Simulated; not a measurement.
# B_Al in Al2O3 (R-3c), charge 0, part 2 of 2

Aim: the structure, spin and electronic states of B_Al in Al2O3 (R-3c) with charge 0. The model is a cell of 80 host atoms with 1 Al taken out and 1 B put in.

Plane-wave PAW DFT, PBEsol; relaxation and single points of a defect supercell.

So far. Step 2 (Relaxation, PBEsol): Among the atoms that came to bonding distance: O20–B2 1.42 Å (from 1.86); O26–B2 1.42 Å (from 1.86); O49–B2 1.42 Å (from 1.86).

## 3. Levels and charges at this geometry

Level of this step: plane-wave PAW DFT, PBEsol; single point of a neutral defect supercell on the structure relaxed with PBEsol; PAW set soft_1.

The relaxed structure is kept and the sampling changed to a 2×2×2 shifted mesh. This run also reports how far each state near the gap is spread.

The sampling is now a 2×2×2 shifted mesh.

Contents of q0.point/input.yaml:

```yaml
crystal:
  checkpoint: "../q0.relax.run"
  host: checkpoint
basis:
  ecutwfc: 420
  xc_grid: 2
hamiltonian:
  xc: pbesol
  pseudopotentials: { kind: paw, paw: { folder: soft_1 }, xc_functional: pbe }
kpoints:
  mp_grid: { grid: [2, 2, 2], shift: [0.5, 0.5, 0.5] }
scf:
  occupations: { method: fermi_dirac, width: 0.01 }
  max_iter: 60
output:
  forces: true
  eigenvalues: true
  charged_corrections:
    epsilon: [3.29, 3.29, 3.26]
    static_epsilon: [9.66, 9.66, 11.75]
    defect_position: [0.426023, 0.426023, 0.426023]
  eigenstates: { localisation: true }
  populations: true
  band_densities: [{ bands: [v1, v1] }, { bands: [c1, c1] }]
  write_density: true
  write_potential: true
  volumetric_format: npy
checkpoint:
  read: "../q0.relax.run"
  write: "../q0.point.run"
  compress: false
  write_wavefunctions: false
  write_every: 100000
```

Started as:

```sh
dft run input.yaml --threads 4 --pin off --max-ram 7536MiB --backend cpu --events-out ev --progress --plain --runs-dir out
```

Numbers of over 12 decimals in the logs are rounded to 6 here.

The log of the run:

```text
[...]
crystal.checkpoint: the structure is that of <dir>, a `relax` run, at its step 9: its result, under pbesol at a charge of 0 e; 80 atoms read, 0 with a starting moment; crystal.structure_sha256 for this input is
[...]
Crystal: 80 atoms, lattice volume = 684.717 Å³
Basis set: ecut = 420 eV, 13355 PW (Γ), exchange–correlation on 144×144×144 points (8 copies of the dense FFT grid, shifted against one another)
Bands: 272, of which v1, the nominal top of the filled ones, is band 192 counted from 1 (191 counted from 0)
Symmetry: 1 space group operations
[...]
k-points: 4 of 8 (time reversal used)
[...]
SCF iter   6: F=-43455.928899 eV  HF=-43455.928899 eV  |F-HF|=6.55e-11  |Δ(HF+E_count)|=   2.08e-8  Δρ=1.22e-6  dr2=7.88e-9  ethr=2.60e-11  ⟨swp⟩=8.8  Hψ=5417  notcnv=0
SCF 1 converged in 6 iterations: F = -43455.928899 eV  dr2 = 7.88e-9
[...]
SCF converged after 6 iterations
Free energy (F): -43455.928899 eV
[...]
Internal energy: -43455.928899 eV  (E = F + TS)
E sigma→0 (E₀):  -43455.928899 eV
Fermi energy:    10.763439 eV
[...]
--- Forces (eV/Å), atoms counted from 1 ---
  atom   1  Al    -0.00020696     0.00029418     0.00840006
  atom   2  B      0.00221494     0.00101716    -0.00309217
  [... 15 atoms left out ...]
  atom  18  O     -0.00582612     0.00108190    -0.00026279
  [... 1 atom left out ...]
  atom  20  O     -0.00287637     0.01127532    -0.00609033
  [... 4 atoms left out ...]
  atom  25  O      0.00323925     0.00419564    -0.00021781
  atom  26  O      0.01213839    -0.00576725    -0.00526454
  [... 6 atoms left out ...]
  atom  33  Al     0.00097129     0.00043191     0.00418105
  [... 13 atoms left out ...]
  atom  47  O      0.00288027    -0.00591782    -0.00046319
  [... 1 atom left out ...]
  atom  49  O     -0.01029944    -0.00786023    -0.00595250
  [... 3 atoms left out ...]
  atom  53  Al     0.00024862     0.00164865     0.00518644
  [... 27 atoms left out ...]
  max |Σ_I F_I| component: 1.39e-5 eV/Å
--- Band table (eV) ---
[...]
[... further k-points left out ...]
--- Löwdin populations: 80 sites ---
  site symbol       q [e]
     0     Al      1.7554
     1      B      2.3619
  [... 15 atoms left out ...]
    17      O      6.8190
  [... 1 atom left out ...]
    19      O      6.5328
  [... 4 atoms left out ...]
    24      O      6.8190
    25      O      6.5328
  [... 6 atoms left out ...]
    32     Al      1.7326
  [... 13 atoms left out ...]
    46      O      6.8190
  [... 1 atom left out ...]
    48      O      6.5328
  [... 3 atoms left out ...]
    52     Al      1.7326
  [... 27 atoms left out ...]
  spilling = 0.007858 (of n_electrons = 384.000000)
--- Band densities, each state counted as filled ---
  window                                       electrons  max residual (eV)  cut levels
  bands: [v1, v1]                               2.000000             1.2e-9           0
  bands: [c1, c1]                               2.000000             2.3e-4           0
```

Wall time 68 s (4 threads of Arm Neoverse V1, shared host); peak memory 3.5 GiB; 4.3 min of CPU time.

Reading the cycles: dr2 is the Hartree energy of the density residual (eV), the measure of convergence; HF is the Harris–Foulkes estimate of the energy, which meets the free energy F at convergence.

Under PBEsol at a 2×2×2 shifted mesh the largest force component on this structure is 0.01 eV/Å.

States next to the filling edge at the first k-point, on the run's own zero (eigenstates.tsv). The participation number counts the atoms that a state is spread over, of 80; bands count from 0.

```csv
spin,band,energy (eV),occupation,participation,largest share on,share
both,186,7.206,2.00,26.9,O6,0.09
both,187,7.338,2.00,30.7,O6,0.07
both,188,7.367,2.00,23.2,O6,0.10
both,189,7.757,2.00,8.3,O18,0.20
both,190,7.882,2.00,7.0,O18,0.21
both,191,7.911,2.00,7.2,O47,0.21
both,192,13.612,0.00,50.2,B2,0.09
both,193,13.701,0.00,4.7,B2,0.44
both,194,15.119,0.00,75.6,Al71,0.03
both,195,16.072,0.00,51.6,Al71,0.07
both,196,16.203,0.00,45.8,O49,0.04
```

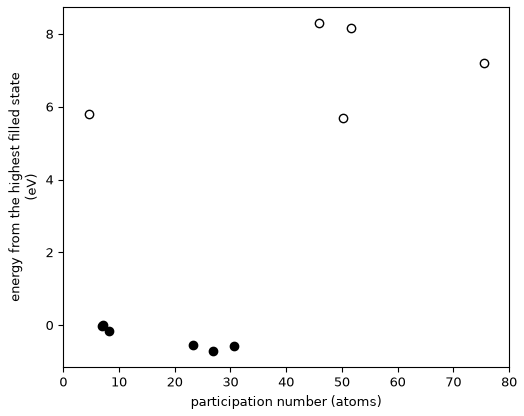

States next to the filling edge at the first k-point: energy against spread. Filled marks are occupied, open marks empty.

Under PBEsol at the first k-point of a 2×2×2 shifted mesh, the highest filled state is spread over 7 of 80 atoms, and the lowest empty one, 5.70 eV above it, is spread over 50 of 80 atoms.

Löwdin populations of the atoms near the centre, and their excess over far atoms of the same element, which can also hold differences between inequivalent host sites (the log counts sites from 0):

```csv
atom,distance from the centre (Å),electrons,excess
B2,0.80,2.362,-
O49,1.66,6.533,-0.241
O20,1.67,6.533,-0.241
O26,1.67,6.533,-0.241
O18,2.11,6.819,0.045
O47,2.12,6.819,0.045
O25,2.12,6.819,0.045
Al1,2.50,1.755,0.009
```

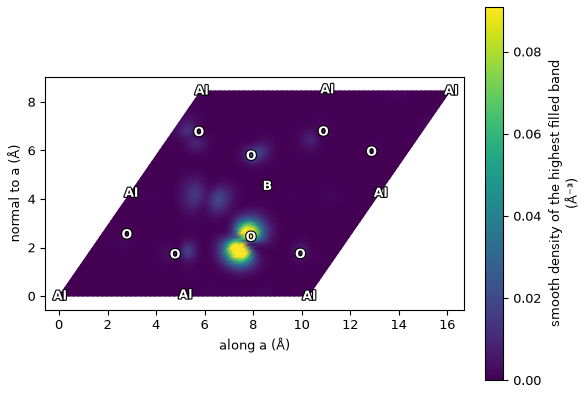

Smooth density of the highest filled band in the ac plane at fractional y = 0.426, through the centre, with atoms of B and O and Al within 0.45 Å of it.

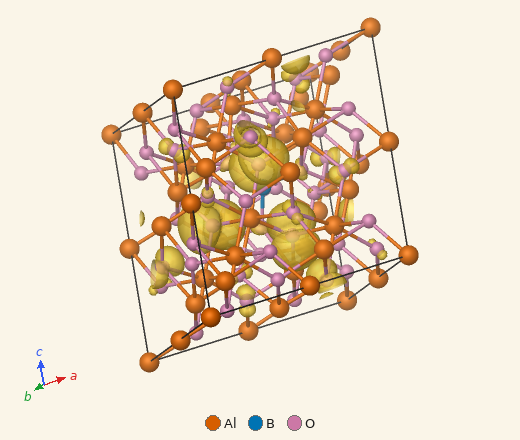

Surface of smooth density of the highest filled band = 0.019 Å⁻³, which holds about 70 % of the integral of its size. Bonds to atoms that aren't drawn are left out.

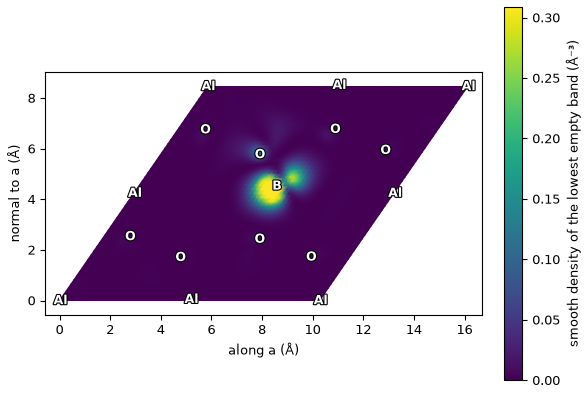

Smooth density of the lowest empty band in the ac plane at fractional y = 0.426, through the centre, with atoms of B and O and Al within 0.45 Å of it.

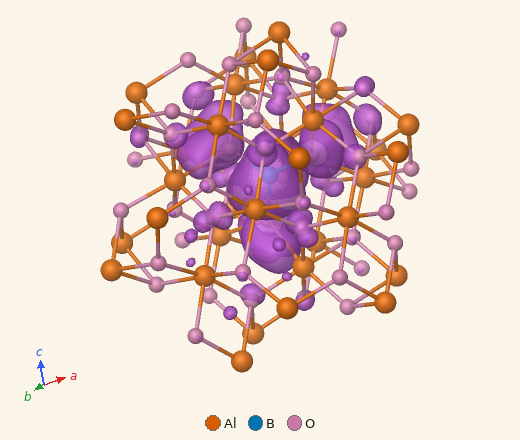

Surface of smooth density of the lowest empty band = 0.0083 Å⁻³, which holds about 70 % of the integral of its size. Atoms within 5.5 Å of the centre are drawn.

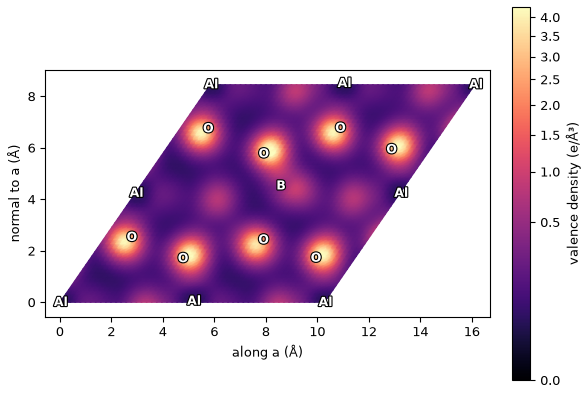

Valence density in the ac plane at fractional y = 0.426, through the centre, with atoms of B and O and Al within 0.45 Å of it. It is the smooth field of the valence electrons, not physical close to the nuclei. The colour scale is stretched toward low values.

From the caveats of place-levels on the PBEsol run of this state at a 2×2×2 shifted mesh, each cut to its opening words:

- charge 0: the far atoms show a dipole or second moment of the defect's charge, for which the correction takes or leaves out 0.224 eV: further moments aren't read, and [...]
- charge 0: its displacements don't fall off away from the defect: farther atoms stand 0.019 Å off the host's places

## 4. What came out

| Item | Value |
| --- | --- |
| charge | 0 |
| total moment | none, the run has no spin polarisation |
| energy gained in the first finished relaxation of this state as set up | 4.34 eV, from the randomly displaced start |
| largest displacement from the ideal sites | 0.80 Å |
| neighbours of B2 | O 1.42, O 1.42, O 1.42, O 2.73, O 2.73, O 2.73, O 2.78, O 2.78, O 2.78 Å |
| move of B2 off its site | 0.80 Å |
| highest filled state at the first k-point | spread over 7 of 80 atoms |
| lowest empty state at the first k-point | 5.70 eV above it, spread over 50 of 80 atoms |

**Reading.** At charge 0 the cell relaxes by 4.34 eV from its start (a figure that depends in part on that start) in its first finished relaxation; after the last one (PBEsol) atoms stand up to 0.80 Å from the ideal sites; at the first k-point the highest filled state is spread over 7 of 80 atoms and the lowest empty one lies 5.70 eV above it. place-levels (PBEsol) holds charge 0 at 0 μB, and puts (+1/0) at 0.25 eV and (0/−1) at 6.21 eV (with band filling) above the valence top, with a gap of 6.04 eV. The energy fell by 4.341 eV from the randomly displaced start; against the sites as typed, B2 ends farthest off, by 0.80 Å, once the mean shift is taken out. B2 ends 0.80 Å from where it was put, so the defect's name tells the start alone. What this leaves open: PBEsol makes the gap too small and tends to spread out bound carriers.

[Logs are printed without paths, hosts, clocks, repeated set-up lines and the standing remarks that a program may print on its own settings, such as how far it seeks lower states.]

[Hosts, paths, dates, database ids (printed as entryN), source tags and the programs' standing remarks are cut or masked in the printed files.]

[A defect's name tells the site on which it was built; relaxed atoms can leave that site.]

[For some hosts the program warned that the k-mesh of the response run may be too coarse for force constants and the static dielectric constant; such warnings are not shown here.]
